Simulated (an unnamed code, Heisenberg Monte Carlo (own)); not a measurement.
# MnS: the spin model worked by hand

Given the computed couplings of MnS, work out by hand what they imply, and check the program's own numbers.

Program: the unnamed code. Level of theory: PBE with U = 4 eV on Mn d; plane-wave spin-polarised DFT, collinear, default PAW files, exchange couplings from one run's states. Results are calculated unless marked as measured.

**Measured values to reproduce.**

For MnS, rock salt (x = 0), “Single-Crystal and Powder Neutron Diffraction Study of FeXMn1-XS Solid Solutions” (2011, arxiv:1108.4537) gives, by neutron diffraction: ordering temperature (Neel temperature) 150 K.

The database entry behind the starting cell differs from later determinations by our own check (an axis about 0.2 % short against later determinations), so it need not match the best structure at ambient conditions.

In doubt: couplings from runs with rigid moments are approximate, which bears on exchange couplings and what follows from them.

## 1. Starting point

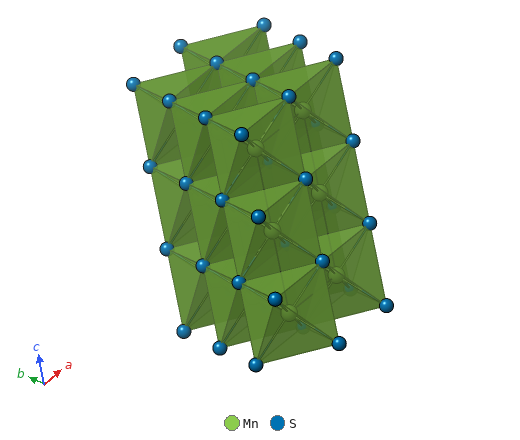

The cell as given, slightly off an axis (manganese green, sulfur blue). 1×2×1 cells are drawn. Some periodic images of atoms are drawn too.

## 2. Given

File input.yaml:

```yaml
crystal:
  lattice:
    - [0.0, 2.6045, 2.6045]
    - [2.6045, 0.0, 2.6045]
    - [5.209, 5.209, 0.0]
  atoms:
    - { symbol: Mn, position: [0.0, 0.0, 0.0], spin: 4.4 }
    - { symbol: Mn, position: [0.0, 0.0, 0.5], spin: -4.4 }
    - { symbol: S, position: [0.5, 0.5, 0.25] }
    - { symbol: S, position: [0.5, 0.5, 0.75] }
magnetization:
  spin_polarized: true
kpoints:
  mp_grid: { grid: [10, 10, 5] }
  band_path:
    path:
      - [0.0, 0.0, 0.0]
      - [0.0, 0.0, -0.5]
      - [0.3125, 0.625, 0.125]
      - [0.3125, 0.6875, 0.5]
      - [0.5, 0.5, 0.5]
      - [0.0, 0.0, 0.0]
      - [0.34375, 0.6875, 0.6875]
    npoints: 11
hamiltonian:
  xc: pbe
  hubbard:
    sites: [{ species: Mn, l: d, u_eff: 4.0, starting_ns: occupation_matrices }]
scf:
  occupations: { method: fermi_dirac, width: 0.1 }
  lower_state_search: "off"
output:
  write_bands: true
  eigenstates:
    nscf_kmesh: { grid: [10, 10, 5] }
    top_band: c31
    exchange_couplings: { magnetic: [{ species: Mn }], moments: rigid }
checkpoint:
  read: ground.run
```

Started as:

```
> dft run input.yaml --threads 2 --pin off --max-ram 5120MiB --backend cpu --events-out ev --progress --plain --runs-dir out
```

Numbers of over 12 decimals in the logs are rounded to 6 here.

Log:

```text
[...]
k-point 1 ↑: bands = [... 17 lower, 8.2436, 8.2436, 9.1568, 9.1568, 12.7343, 12.7978, 12.7978, 13.2278, ... 6 higher]
  k-point 2 ↑: bands = [... 17 lower, 7.9860, 7.9860, 9.4698, 9.4698, 12.5645, 12.7192, 12.7192, 13.3680, ... 6 higher]
  k-point 57 ↓: bands = [... 17 lower, 6.1914, 6.7644, 7.6102, 8.6295, 12.3320, 13.1488, 13.2504, 13.2781, ... 6 higher]
Occupation matrices written to <dir>
[key lines of the parts left out:]
SCF converged after 12 iterations
Magnetization: -0.0000 μB (21.0000 up, 21.0000 down)
Free energy (F): -9602.304866 eV
Fermi energy:    10.651386 eV
```

It took 24 s on 2 threads of Arm Neoverse V2, shared host; peak memory 0.59 GiB; 46 s of CPU time.

This run about the antiferromagnetic state, at rigid moments, gave the couplings below. The convention is E = −Σ J_ij e_i·e_j over ordered pairs of unit vectors, so every pair counts twice and J > 0 favours parallel moments. The Mn atoms that carry the moments see the same couplings, so one of them stands for all; s is +1 for neighbours whose moment is parallel in this state and −1 for opposed ones.

| distance (Å) | neighbours z | s | J (meV) |
| --- | --- | --- | --- |
| 3.68 | 6 | +1 | -1.11 |
| 3.68 | 6 | -1 | -1.09 |
| 5.21 | 6 | -1 | -3.27 |
| 6.38 | 12 | +1 | -0.108 |
| 6.38 | 12 | -1 | -0.127 |
| 7.37 | 6 | +1 | -0.277 |
| 7.37 | 6 | +1 | -0.298 |
| 8.24 | 12 | +1 | -0.104 |
| 8.24 | 12 | -1 | -0.102 |

Shells beyond 8.24 Å are left out: from this cut on the running sum stays, over the next shells, within 2.5 % of the sum out to 11.1 Å, so closeness to the program's value is partly built in; the exercise shows the formula.

## 3. The molecular field

In mean field each spin sees h = 2 J₀ m along its own direction, with J₀ = Σ z s J (the 2 comes from counting each pair twice). For classical unit spins m = coth x − 1/x with x = h/k_BT, which is x/3 for small x, so order sets in at k_BT = 2 J₀/3.

| distance (Å) | z × s × J | term (meV) | running J₀ (meV) | 2 J₀/3k_B (K) |
| --- | --- | --- | --- | --- |
| 3.68 | 6 × (+1) × (-1.11) | -6.66 | -6.66 | -51.5 |
| 3.68 | 6 × (-1) × (-1.09) | 6.54 | -0.120 | -0.928 |
| 5.21 | 6 × (-1) × (-3.27) | 19.6 | 19.5 | 151 |
| 6.38 | 12 × (+1) × (-0.108) | -1.30 | 18.2 | 141 |
| 6.38 | 12 × (-1) × (-0.127) | 1.52 | 19.7 | 153 |
| 7.37 | 6 × (+1) × (-0.277) | -1.66 | 18.1 | 140 |
| 7.37 | 6 × (+1) × (-0.298) | -1.79 | 16.3 | 126 |
| 8.24 | 12 × (+1) × (-0.104) | -1.25 | 15.0 | 116 |
| 8.24 | 12 × (-1) × (-0.102) | 1.22 | 16.3 | 126 |

With k_B = 0.08617 meV/K: T = 2 × 16.25 / (3 × 0.08617) = 126 K. The program, summing all shells, gives 129 K.

## 4. A check against total energies

The energy of a collinear order is −Σ z s J a spin, with the signs s of that order. Summed by program over every pair out to 11.1 Å, against the free energies of self-consistent runs at a smearing of 0.1 eV (meV a magnetic atom, above «antiferro q=(0,0,1/2) +−»; q in fractions of the reciprocal vectors of the smallest cell):

| typed order | from the couplings | self-consistent | largest moment (μB) |
| --- | --- | --- | --- |
| antiferro q=(0,1/2,1/2) +− | 33.5 | 37.7 | 4.48 |
| ferro + | 58.5 | 59.1 | 4.50 |

## 5. Results

| Item | Value |
| --- | --- |
| J₀ from the table | 16.3 meV |
| mean-field temperature by hand | 126 K |
| mean-field temperature of the program | 129 K |

In words: The table gives J₀ = 16.3 meV and a mean-field temperature of 126 K, 2.8 % from the program's value. Summed by distance, the neighbours at 5.21 Å support the order most, with 19.6 meV. The negative terms, 5 of 9, work against the order and lower J₀ by 12.7 meV together. The couplings miss the energies of the other orders by up to 11 %; leaving out the last 1 Å of pairs moves the sums by up to 0.301 meV. Fluctuations lower the estimate: 78.2 K by Monte Carlo (own code), smoothed heat-capacity peak and 65.1 K by its susceptibility peak, against 129 K in mean field. Possible causes of the miss against experiment: the U used is a customary value; rigid moments can miss the size of the couplings; classical spins order lower than quantum ones.

What this leaves open: The temperatures are classical; the common factor (S+1)/S = 1.4 would raise each of them, so which level comes nearest to experiment can rest on a cancellation. On simple test lattices, Monte Carlo cells of this size put the heat-capacity peak about 5 % under the transition. This exercise is set only for crystals whose listed pairs give the program's mean-field value within 4 %, so that agreement is no test of the method. Temperatures are for classical spins of fixed length. Couplings at rigid moments can miss size and sign. The cell is a database entry; whether it is the phase that this substance takes at low temperature was not checked, so the results belong to this structure alone. The program's own search for lower states was off in the run that this rests on.

Comparison with the measured values:

```
                quantity  measured  mean field, by hand  Monte Carlo (own code), smoothed heat-capacity peak  its susceptibility peak
ordering temperature (K)       150        126 (-16.2 %)                                         78 (-47.9 %)             65 (-56.6 %)
```

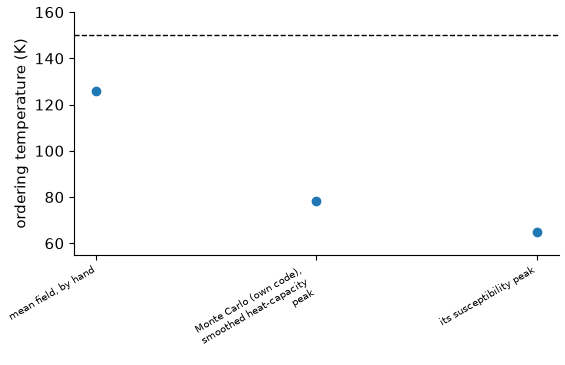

The ordering temperature by level; the dashed line is the measured value.

Measured values from arxiv:1108.4537 (2011).

How well it matches: For the ordering temperature, of the levels listed nearest comes mean field, by hand (-16.2 %) and farthest its susceptibility peak (-56.6 %). No cell relaxation is part of this session.

[Logs and program files are shortened in this print: banners, set-up blocks, solver, clock and traceback lines can be left out without a mark of their own.]

[Logs are printed without paths, hosts, clocks, repeated set-up lines and the standing remarks that a program may print on its own settings, such as how far it seeks lower states.]

[Hosts, paths, dates, database ids (printed as entryN), source tags and the programs' standing remarks are cut or masked in the printed files.]

[Where a cell is said to come from a database of computed structures, the database is the Materials Project.]
